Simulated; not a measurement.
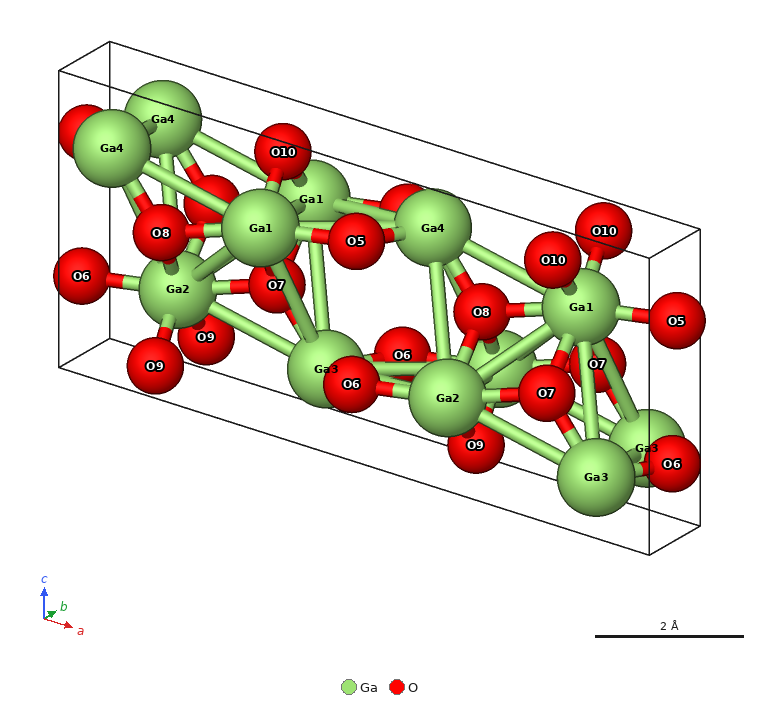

**Figure 1.** The structure (ball-and-stick view of the cell 2 times as large as that of the calculation, set on its symmetry axes, seen slightly off an axis; atoms are numbered from 1 in the order of the input). An atom can appear more than once, as a periodic image.

# Single-point calculation of Ga₂O₃

Ga₂O₃ (C2/m, 10 atoms in the cell), computed with DFT, PBE, plane waves, PAW, no spin polarisation.

The structure derives from a Materials Project entry. Some settings of this run were made unusual or wrong on purpose. Figures and captions count atoms from 1; the log counts them from 0 in places.

Input file:
```yaml
crystal:
  lattice:
    - [4.35896787, -1.07915257, 0.00435661]
    - [4.35896787, 1.07915257, 0.00435661]
    - [-0.97858861, 0.0, 3.99625609]
  atoms:
    - { symbol: Ga, position: [0.3414969632, 0.3414969632, 0.6858233476] }
    - { symbol: Ga, position: [0.6585030368, 0.6585030368, 0.3141766524] }
    - { symbol: Ga, position: [0.9100736974, 0.9100736974, 0.2052722651] }
    - { symbol: Ga, position: [0.0899263026, 0.0899263026, 0.7947277349] }
    - { symbol: O, position: [0.5039752964, 0.5039752964, 0.7433114547] }
    - { symbol: O, position: [0.4960247036, 0.4960247036, 0.2566885453] }
    - { symbol: O, position: [0.8263047159, 0.8263047159, 0.435665755] }
    - { symbol: O, position: [0.1736952841, 0.1736952841, 0.564334245] }
    - { symbol: O, position: [0.1635091311, 0.1635091311, 0.1092019208] }
    - { symbol: O, position: [0.8364908689, 0.8364908689, 0.8907980792] }
basis:
  ecutwfc: 420
kpoints:
  mp_grid: { grid: [10, 10, 6] }
hamiltonian:
  xc: pbe
scf:
  occupations: { method: gaussian, width: 0.02 }
  max_iter: 100
output:
  forces: true
  eigenvalues: true
  stress: true
```

Run on 8 threads of Intel Xeon (Granite Rapids), 192 GiB of memory available, shared host.

Launch command:
```bash
dft run input.yaml --threads 8 --pin off --max-ram 28672MiB --backend cpu --events-out ev --progress --plain --runs-dir out
```

What the program printed:
```
basis.fft_grid_basis auto: the FFT boxes are laid along the combinations [[1, -1, 0], [0, 1, 0], [0, 0, 1]] of the cell's own vectors, 2.158, 4.491 and 4.114 Å long. The dense box has 15×32×30 points. Along the cell's own vectors, as sized, it would have 32×32×30, 2.13 times as many. Of the 4 symmetry operations that the crystal satisfies within crystal.symmetry.tolerance (time reversal apart; of a slab, those that keep its plane) the dense box along the cell's own vectors carries 4, and the one as laid loses 2 of those. basis.fft_grid_basis: typed keeps the cell's own vectors: state it where this run's energies or levels are differenced outside the engine with another run's, or held beside a run that keeps those vectors.
Engine: dft, x86_64-unknown-linux-gnu
Pseudopotentials: kind: paw
Pseudopotential: Ga, paw, valence charge 13, recommended cutoff 420 eV (normal), Ga.paw
Pseudopotential: O, paw, valence charge 6, recommended cutoff 420 eV (normal), O.paw
Functional definition: PBE
  parameter kappa = 0.804
  parameter beta = 0.06672455060314922
  exchange = pbe_x(kappa = kappa, mu = beta*pi^2/3)
  correlation = pbe_c(beta = beta)
Crystal: 10 atoms, lattice volume = 37.606 Å³
Basis set: ecut = 420 eV, 741 PW (Γ), FFT grids on a1−a2, a2, a3, exchange–correlation on 30×64×60 points (8 copies of the dense FFT grid, shifted against one another)
Bands: 54, of which v1, the nominal top of the filled ones, is band 44 counted from 1 (43 counted from 0)
Symmetry: 4 space group operations
Space group: C2/m (ITA 12), of the structure as read, at distance tolerance 3.4e-5 Å
k-points: 172 of 600
Non-local potential: Ga, projectors of the file, l = 0: 2, l = 1: 2, l = 2: 3, l = 3: 1
Non-local potential: O, projectors of the file, l = 0: 2, l = 1: 2, l = 2: 1
PAW form: soft (Blöchl's): semilocal exchange-correlation on the pseudo side does not see the compensation charge
PAW one-centre angular grid: Ga, 590 points (default); XC on 64 Gauss nodes
PAW one-centre angular grid: O, 110 points (default); XC on 64 Gauss nodes
Initial density: superposition of atomic densities (neutral atoms: chi_scale 0, normalization atom), corrected by the library's trained network
Initial wavefunctions: pseudopotential atomic-orbital guess
Functional: x = pbe(κ = 0.804, μ = 0.2195149727645171), c = pbe(β = 0.06672455060314922)
SCF iter   1: F=—  HF=-18373.372410 eV  |F-HF|=—  |Δ(HF+E_count)|=         —  Δρ=8.41e-2  dr2=1.67e0  ethr=1.77e-3  ⟨swp⟩=12.1  Hψ=62108  notcnv=0  defer=66
preconditioner: auto → Resta (q_TF=auto, 3.144 Å⁻¹)  ε∞=4.5  [insulator: Δε(μ)=6.743 eV  Ē_g=30.248 eV  σ=0.020 eV  W_gap=1.00  n_scr=18 (ndim 8)  ℏωp=56.8 eV  f_vac=0.000  D(μ)=0.00/eV (n_scr^D=0)  ε∞_Penn≈4.5]
SCF iter   2: F=—  HF=-18373.021196 eV  |F-HF|=—  |Δ(HF+E_count)|=   3.51e-1  Δρ=4.17e-2  dr2=3.96e-1  ethr=1.77e-3  ⟨swp⟩=3.9  Hψ=19034  notcnv=0  defer=531
SCF iter   3: F=—  HF=-18372.930943 eV  |F-HF|=—  |Δ(HF+E_count)|=   9.03e-2  Δρ=1.55e-2  dr2=6.54e-2  ethr=4.50e-4  ⟨swp⟩=5.6  Hψ=19059  notcnv=0  defer=544
SCF iter   4: F=—  HF=-18372.893343 eV  |F-HF|=—  |Δ(HF+E_count)|=   3.76e-2  Δρ=3.87e-3  dr2=2.37e-3  ethr=7.44e-5  ⟨swp⟩=4.7  Hψ=20919  notcnv=0  defer=532
SCF iter   5: F=—  HF=-18372.895281 eV  |F-HF|=—  |Δ(HF+E_count)|=   1.94e-3  Δρ=1.11e-3  dr2=2.63e-4  ethr=2.69e-6  ⟨swp⟩=3.5  Hψ=23544  notcnv=0  defer=366
automatic band count: iteration 5 solves 53 bands in place of 54: the levels show a gap, and the empty bands left out lie too high to hold charge; the band table lists the bands solved (type scf.n_extra_bands for more)
SCF iter   6: F=—  HF=-18372.895124 eV  |F-HF|=—  |Δ(HF+E_count)|=   1.57e-4  Δρ=4.75e-4  dr2=3.93e-5  ethr=2.99e-7  ⟨swp⟩=3.6  Hψ=24338  notcnv=0  defer=368
SCF iter   7: F=—  HF=-18372.895198 eV  |F-HF|=—  |Δ(HF+E_count)|=   7.33e-5  Δρ=1.39e-4  dr2=3.69e-6  ethr=4.47e-8  ⟨swp⟩=3.5  Hψ=22820  notcnv=0  defer=368
SCF iter   8: F=—  HF=-18372.895198 eV  |F-HF|=—  |Δ(HF+E_count)|=   5.18e-7  Δρ=3.84e-5  dr2=2.99e-7  ethr=4.20e-9  ⟨swp⟩=2.2  Hψ=16684  notcnv=0  defer=368
SCF iter   9: F=-18372.895198 eV  HF=-18372.895198 eV  |F-HF|=1.18e-9  |Δ(HF+E_count)|=   1.92e-7  Δρ=7.27e-6  dr2=8.84e-9  ethr=1.14e-10  ⟨swp⟩=20.5  Hψ=71917  notcnv=0
SCF 1 converged in 9 iterations: F = -18372.895198 eV  dr2 = 8.84e-9
  greatest PAW one-centre occupation: 1.017 electrons in one spin orbital (limit 2), on the Ga atom at site 3 (counted from 0), in its partial waves of l = 0
```

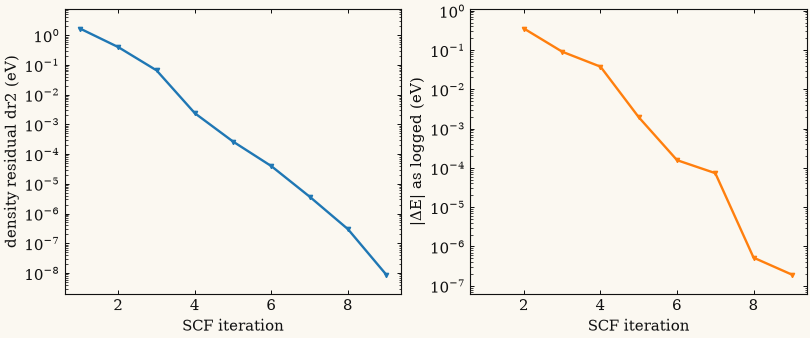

**Figure 2.** Convergence of the self-consistent field: density residual dr2 and size of the energy change against the SCF iteration. The residual falls at every step.

```
SCF converged after 9 iterations
Free energy (F): -18372.895198 eV
Harris-Foulkes:  -18372.895198 eV  (|F-HF|=1.18e-9)
Internal energy: -18372.895198 eV  (E = F + TS)
E sigma→0 (E₀):  -18372.895198 eV
Fermi energy:    39.749523 eV
--- Per-component energies (eV) ---
  E_band       = 1780.538081
  E_kinetic    = 1859.579435
  E_local      = -4996.083339  (includes V_loc(G=0)·N_el)
  E_nonlocal   = 2197.926454
  E_hartree    = 2786.763969
  E_xc         = -803.653590
  E_vxc        = -907.053956  (∫ρ·V_xc dr)
  E_paw        = -8986.817669  (= ΣΔE_a)
  E_vpaw       = -1947.377244  (= ΣTr[D̂ρ^β])
  E_aug_tail   = 0.019267  (compensation charges beyond the density's cutoff)
  E_ewald      = -10430.629724
  E_smearing   = -0.000000  (= −TS)
  E_closure    = -0.000000  (closes the sum)
  Σ components = -18372.895198   (vs F -18372.895198, Δ=0.00e0)
--- Forces (eV/Å), atoms counted from 1 ---
  atom   1  Ga     1.10094498     0.00000000    -6.81701040
  atom   2  Ga    -1.10094498    -0.00000000     6.81701040
  atom   3  Ga    -9.72584224    -0.00000000     2.42050175
  atom   4  Ga     9.72584224     0.00000000    -2.42050175
  atom   5  O    -17.83035727     0.00000000    -8.29949817
  atom   6  O     17.83035727    -0.00000000     8.29949817
  atom   7  O      2.18603700    -0.00000000     5.54189482
  atom   8  O     -2.18603700     0.00000000    -5.54189482
  atom   9  O     26.01829849    -0.00000000     1.24189107
  atom  10  O    -26.01829849     0.00000000    -1.24189107
  max |Σ_I F_I| component: 2.66e-15 eV/Å
--- Stress (GPa, compression-positive) ---
     1781.374388      -0.000000      41.638631
       -0.000000    2038.260513      -0.000000
       41.638631      -0.000000    1865.872652
  P = ⅓ Tr σ = 1895.1692 GPa (18951.692 kbar)
--- Band table (eV; the first three rows and the last of 172) ---
  k-point 0: bands = ["0.9290", "5.3706", "5.6618", "6.2055", "7.6829", "7.8833", "13.0410", "13.0876", "13.5568", "13.5756", "14.2263", "14.6130", "14.6731", "14.7661", "15.3990", "15.5223", "15.9127", "17.8915", "18.0872", "18.2328", "18.3414", "18.7169", "19.0030", "19.2366", "19.5329", "19.7271", "22.4429", "23.8193", "25.3453", "26.5411", "27.5812", "28.0936", "28.6345", "28.9833", "29.4748", "31.1593", "31.7200", "32.2935", "33.3457", "33.7848", "34.3143", "34.6104", "34.8773", "35.2745", "45.1636", "45.2427", "46.6323", "47.4176", "48.8462", "49.2012", "50.2538", "51.7973", "52.8075"]
  k-point 1: bands = ["1.1125", "4.9457", "5.9190", "5.9665", "7.6093", "7.9867", "12.8298", "13.1444", "13.4106", "13.8944", "14.3453", "14.4879", "14.6347", "14.7769", "15.4960", "15.6486", "16.0830", "17.9327", "17.9833", "18.0842", "18.2772", "18.8303", "19.0451", "19.2606", "19.5922", "19.9187", "22.5054", "23.5640", "25.7703", "26.7101", "27.2175", "27.9933", "28.1742", "29.0622", "29.9809", "30.8004", "31.9687", "32.1390", "32.9927", "33.6248", "34.0361", "34.4071", "35.1752", "35.2094", "45.2128", "45.5516", "46.7375", "47.8340", "48.7145", "49.6535", "50.4834", "52.0232", "52.5740"]
  k-point 2: bands = ["1.6095", "4.0792", "5.7389", "6.2312", "7.4535", "8.0538", "12.7399", "13.3020", "13.5240", "13.7146", "14.2167", "14.3386", "14.6020", "14.7590", "15.7179", "15.9842", "16.9179", "17.5308", "17.5760", "17.9552", "18.5389", "18.9438", "19.0677", "19.3138", "19.6654", "20.4031", "22.5029", "23.7934", "25.5821", "26.2346", "27.1512", "27.7903", "28.3401", "28.9595", "30.5292", "31.2252", "31.3048", "32.0600", "32.5309", "32.7817", "33.7530", "34.3506", "34.9911", "35.5041", "45.4418", "46.0119", "47.0293", "48.2874", "48.7923", "50.2810", "50.9912", "51.9663", "53.4599"]
  k-point 171: bands = ["2.4114", "4.2485", "4.9997", "5.2556", "7.2522", "8.2017", "12.4832", "13.2254", "13.6021", "13.7506", "14.4244", "14.5459", "14.5550", "14.7421", "16.0736", "16.2720", "17.1921", "17.2530", "17.3972", "17.7504", "18.2699", "19.0222", "19.4409", "19.7473", "20.7105", "21.6004", "22.6481", "24.4398", "25.7131", "25.9668", "26.5616", "26.8306", "27.1074", "28.1193", "29.3427", "30.8314", "31.0669", "31.5785", "31.6912", "32.3720", "35.2016", "35.3503", "35.5256", "36.2881", "44.9484", "45.7876", "47.5705", "47.8336", "49.0929", "50.9927", "51.1947", "52.0289", "53.4703"]
```

What the run reported:

```tsv
quantity	value
outcome	converged
space group (tolerance 0.01 Å)	C2/m (12)
electrons treated	88
free energy	−18372.8952 eV
Fermi energy	39.750 eV
gap on the k-point mesh	6.92 eV
pressure	1895.17 GPa
largest force (length of the vector)	26.048 eV/Å
wall time	2.5 s (CPU time 17 s)
peak memory	0.68 GiB
```

Diagnosis:

This input holds a deliberate fault: a lattice far too small (`crystal.lattice`). The atoms are squeezed together and the pressure is enormous. The program still converged, but the numbers can't be taken as results for the intended system.
